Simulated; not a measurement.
# H_O (+1) in a 64-atom cell of MgO (Fm-3m), part 2 of 2

One charge state (+1) of a hydrogen on a lattice site in MgO (Fm-3m), run in a cell of 64 host atoms with 1 O taken out and 1 H put in.

Plane-wave PAW DFT, LDA; relaxation and single points of a defect supercell at fixed charge in a uniform background.

So far: The structure; Relaxing the atoms, LDA.

### Step 3. Levels and charges at this geometry

Level of this step: plane-wave PAW DFT, LDA; single point of a charged defect supercell on the structure relaxed with LDA.

This run also reports how far each state near the gap is spread.

Input file qp1.point/input.yaml:

```yaml
crystal:
  checkpoint: "../qp1.relax_smeared.run"
  host: checkpoint
total_charge: 1
basis:
  ecutwfc: 420
  xc_grid: 2
hamiltonian:
  xc: lda
kpoints:
  mp_grid: { grid: [1, 1, 1] }
scf:
  occupations: { method: fermi_dirac, width: 0.01 }
  max_iter: 60
output:
  forces: true
  eigenvalues: true
  charged_corrections:
    epsilon: 3.25
    static_epsilon: 10.37
    defect_position: [0.25, 0.5, 0.5]
  eigenstates: { localisation: true }
  populations: true
  band_densities: [{ bands: [v1, v1] }, { bands: [c1, c1] }]
  write_density: true
  write_potential: true
  volumetric_format: npy
checkpoint:
  write: "../qp1.point.run"
  compress: false
  write_wavefunctions: false
  write_every: 100000
```

Command:

```
$ dft run input.yaml --threads 4 --pin off --max-ram 7536MiB --backend cpu --events-out ev --progress --plain --runs-dir out
```

Numbers of over 12 decimals in the logs are rounded to 6 here.

Output:

```text
[...]
Warning: at least one further symmetry operation maps every atom of the structure, as the run holds it, onto an atom to within 1.64e-5 (fractional), and is not used: to satisfy it, and what else the atoms miss by up to 2.00e-5, twice [...]
crystal.checkpoint: the structure is that of <dir>, a `relax` run, at its step 5: its result, under lda at a charge of 1 e; 64 atoms read, 0 with a starting moment; no density is read with it (checkpoint.read); crystal.structure_sha256 for this input is
[...]
Crystal: 64 atoms, lattice volume = 575.587 Å³
Basis set: ecut = 420 eV, 11123 PW (Γ), exchange–correlation on 120×120×120 points (8 copies of the dense FFT grid, shifted against one another)
Bands: 317, of which v1, the nominal top of the filled ones, is band 253 counted from 1 (252 counted from 0)
Symmetry: 1 space group operations
[...]
k-points: 1
[...]
SCF iter   1: F=—  HF=-78190.650423 eV  |F-HF|=—  |Δ(HF+E_count)|=         —  Δρ=1.39e-2  dr2=1.09e0  ethr=1.77e-3  ⟨swp⟩=6.0  Hψ=1215  notcnv=0  defer=7
[...]
SCF iter   9: F=-78190.217929 eV  HF=-78190.217929 eV  |F-HF|=2.01e-9  |Δ(HF+E_count)|=   8.06e-8  Δρ=1.18e-6  dr2=5.42e-9  ethr=1.98e-11  ⟨swp⟩=15.0  Hψ=2393  notcnv=0
SCF 1 converged in 9 iterations: F = -78190.217929 eV  dr2 = 5.42e-9
[...]
SCF converged after 9 iterations
Free energy (F): -78190.217929 eV
[...]
Internal energy: -78190.217929 eV  (E = F + TS)
E sigma→0 (E₀):  -78190.217929 eV
Fermi energy:    10.762877 eV
[...]
--- Forces (eV/Å), atoms counted from 1 ---
  atom   1  Mg    -0.00015496    -0.00016337     0.00052213
  atom   2  Mg    -0.00082117    -0.00045191    -0.00078010
  [... 9 atoms left out ...]
  atom  12  Mg    -0.00047946     0.00258417     0.00007359
  [... 6 atoms left out ...]
  atom  19  Mg     0.00101473     0.00013457     0.00287869
  [... 5 atoms left out ...]
  atom  25  Mg     0.00315129    -0.00005053     0.00023820
  [... 1 atom left out ...]
  atom  27  Mg     0.00040838     0.00013786    -0.00296706
  atom  28  Mg    -0.00034910    -0.00300854    -0.00000916
  atom  29  O      0.00103578     0.00007269    -0.00125949
  atom  30  O      0.00123706    -0.00119926    -0.00014404
  atom  31  H     -0.00029264     0.00000593    -0.00003756
  atom  32  O     -0.00029195    -0.00142286    -0.00128449
  [... 24 atoms left out ...]
  atom  57  Mg    -0.00282662     0.00010460    -0.00024269
  [... 7 atoms left out ...]
  max |Σ_I F_I| component: 2.02e-7 eV/Å
--- Charged-cell corrections in eV (Makov–Payne, q = +1.000 e, ε = 3.250 of the electrons, 10.370 with the ions) ---
[...]
E_corr1          = +0.755625  (monopole, q²α_M/2εL)
  F Makov-Payne    = n/a  (the rows are of the electrons' constant alone; dft place-levels tells what screens the charge)
[...]
--- Band table (eV) ---
[...]
--- Löwdin populations: 64 sites ---
  site symbol       q [e]
     0     Mg      8.4697
     1     Mg      8.4692
  [... 9 atoms left out ...]
    11     Mg      8.4784
  [... 6 atoms left out ...]
    18     Mg      8.4784
  [... 5 atoms left out ...]
    24     Mg      8.4784
  [... 1 atom left out ...]
    26     Mg      8.4784
    27     Mg      8.4784
    28      O      7.3719
    29      O      7.3719
    30      H      1.6315
    31      O      7.3719
  [... 24 atoms left out ...]
    56     Mg      8.4784
  [... 7 atoms left out ...]
  spilling = 0.009317 (of n_electrons = 506.000000)
--- Band densities, each state counted as filled ---
  window                                       electrons  max residual (eV)  cut levels
  bands: [v1, v1]                               2.000000             1.2e-9           1
  bands: [c1, c1]                               2.000000             8.0e-5           0
```

Run time: 4.1 s. Hardware: 4 threads of Intel Xeon Platinum 8488C (Sapphire Rapids), shared host; peak memory 0.9 GiB; 14 s of CPU time.

States next to the filling edge at the first k-point, on the run's own zero (eigenstates.tsv). The participation number counts the atoms that a state is spread over, of 64; bands count from 0.

| spin | band | energy (eV) | occupation | participation | largest share on | share |
| --- | --- | --- | --- | --- | --- | --- |
| both | 247 | 7.505 | 2.00 | 20.8 | O13 | 0.09 |
| both | 248 | 7.505 | 2.00 | 20.4 | O5 | 0.09 |
| both | 249 | 7.505 | 2.00 | 15.9 | O40 | 0.09 |
| both | 250 | 8.109 | 2.00 | 33.2 | O39 | 0.04 |
| both | 251 | 8.109 | 2.00 | 33.2 | O39 | 0.04 |
| both | 252 | 8.109 | 2.00 | 32.7 | O55 | 0.04 |
| both | 253 | 13.406 | 0.00 | 63.0 | O39 | 0.02 |
| both | 254 | 14.712 | 0.00 | 9.8 | H31 | 0.26 |
| both | 255 | 14.712 | 0.00 | 9.7 | H31 | 0.26 |
| both | 256 | 14.712 | 0.00 | 10.0 | H31 | 0.26 |
| both | 257 | 16.172 | 0.00 | 59.7 | O48 | 0.02 |

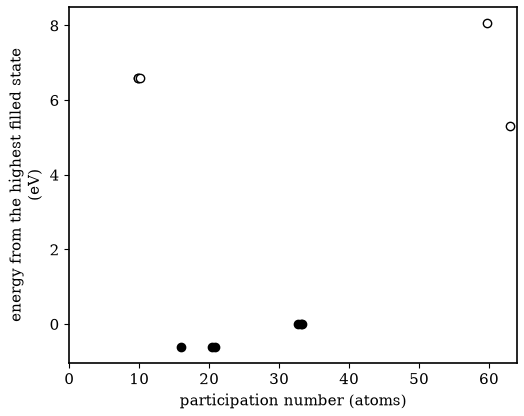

States next to the filling edge at the first k-point: energy against spread. Filled marks are occupied, open marks empty.

Under LDA at the zone centre alone, the highest filled state is spread over 33 of 64 atoms, and the lowest empty one, 5.30 eV above it, is spread over 63 of 64 atoms.

Löwdin populations of the atoms near the centre, and their excess over far atoms of the same element, which can also hold differences between inequivalent host sites (the log counts sites from 0):

| atom | distance from the centre (Å) | electrons | excess |
| --- | --- | --- | --- |
| H31 | 0.01 | 1.631 | - |
| Mg28 | 2.16 | 8.478 | 0.009 |
| Mg25 | 2.16 | 8.478 | 0.009 |
| Mg27 | 2.17 | 8.478 | 0.009 |
| Mg19 | 2.17 | 8.478 | 0.009 |
| Mg57 | 2.17 | 8.478 | 0.009 |
| Mg12 | 2.17 | 8.478 | 0.009 |
| O30 | 2.90 | 7.372 | -0.001 |

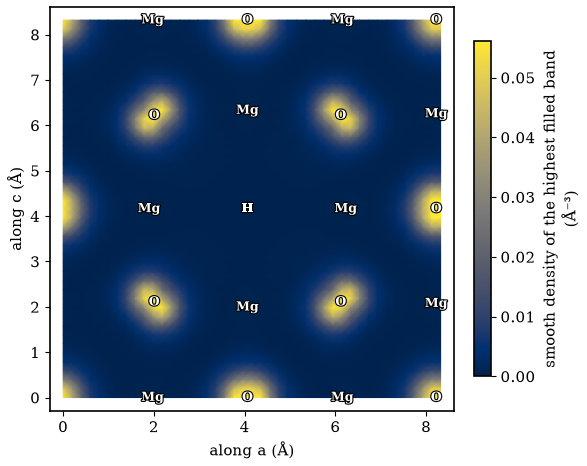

Smooth density of the highest filled band in the ac plane at fractional y = 0.500, through the centre, with atoms of Mg and O and H within 0.45 Å of it.

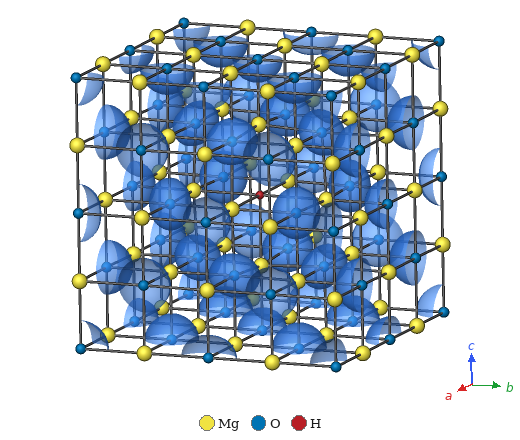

Surface of smooth density of the highest filled band = 0.0083 Å⁻³, which holds about 70 % of the integral of its size.

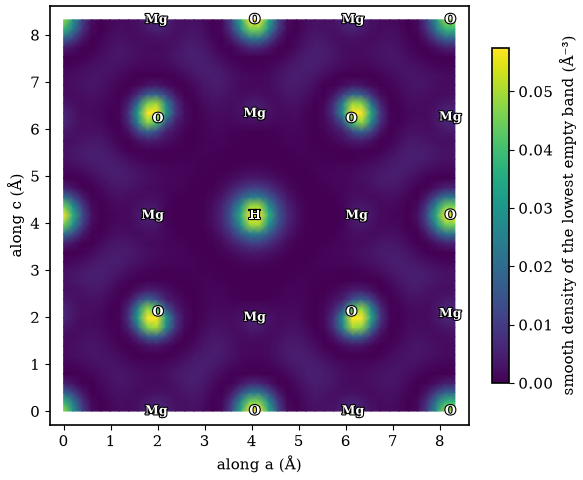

Smooth density of the lowest empty band in the ac plane at fractional y = 0.500, through the centre, with atoms of Mg and O and H within 0.45 Å of it.

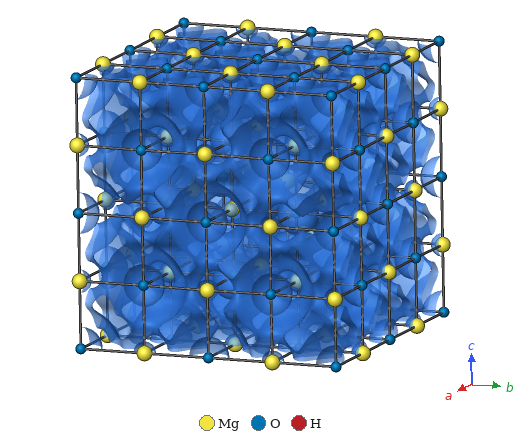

Surface of smooth density of the lowest empty band = 0.0035 Å⁻³, which holds about 70 % of the integral of its size.

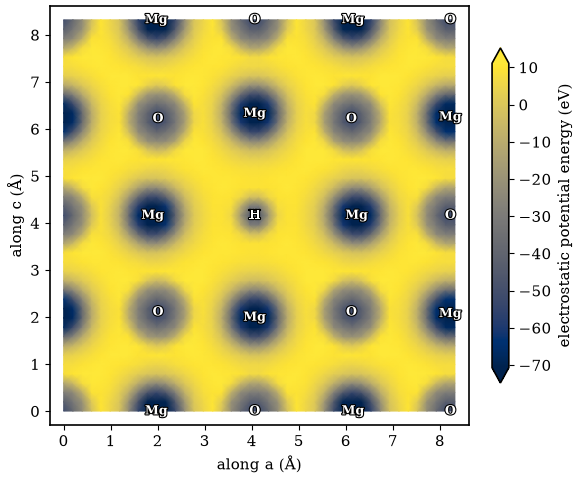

Electrostatic potential energy in the ac plane at fractional y = 0.500, through the centre, with atoms of Mg and O and H within 0.45 Å of it. With pseudopotentials it is smooth inside the atoms' cores, unlike the true potential.

From the caveats of place-levels on the LDA run of this state at the zone centre alone, each cut to its opening words:

- charge +1: it parts from the run at its places by a charge that spreads by about 3.3 Å along one vector (1.4 Å or more is wide), by its potential at epsilon 3.25, taken [...]
- charge +1: its only k-point is the zone centre, where a defect's energies can be off by tenths of an eV or more

### Step 4. Outcome

| Item | Value |
| --- | --- |
| charge | +1 |
| total moment | none, the run has no spin polarisation |
| energy gained in the first finished relaxation of this state as set up | 1.61 eV, from the randomly displaced start |
| largest displacement from the ideal sites | 0.09 Å |
| neighbours of H31 | Mg 2.17, Mg 2.17, Mg 2.17, Mg 2.17, Mg 2.17, Mg 2.17 Å |
| move of H31 off its site | 0.00 Å |
| highest filled state at the first k-point | spread over 33 of 64 atoms |
| lowest empty state at the first k-point | 5.30 eV above it, spread over 63 of 64 atoms |

**Reading.** At charge +1 the cell relaxes by 1.61 eV from its start (a figure that depends in part on that start) in its first finished relaxation; after the last one (LDA) atoms stand up to 0.09 Å from the ideal sites; at the first k-point the highest filled state is spread over 33 of 64 atoms and the lowest empty one lies 5.30 eV above it. place-levels (LDA) holds charge +1 at 0 μB. The energy fell by 1.610 eV from the randomly displaced start; against the sites as typed, Mg27 ends farthest off, by 0.09 Å, once the mean shift is taken out. Against a neutral run at the same places, place-levels reads the difference in charge as wide (3.28 Å where it is widest against the cell, wide from 1.44 Å); the carrier so read can be that of either run. Keep in mind: sampling at the zone centre alone can move energies of charged and open-shell states by tenths of an eV or more in cells of this size; the images are only 8.3 Å apart; LDA makes the gap too small and tends to spread out bound carriers.

[Logs are printed without paths, hosts, clocks, repeated set-up lines and the standing remarks that a program may print on its own settings, such as how far it seeks lower states.]

[Hosts, paths, dates, database ids (printed as entryN), source tags and the programs' standing remarks are cut or masked in the printed files.]

[A defect's name tells the site on which it was built; relaxed atoms can leave that site.]

[For some hosts the program warned that the k-mesh of the response run may be too coarse for force constants and the static dielectric constant; such warnings are not shown here.]
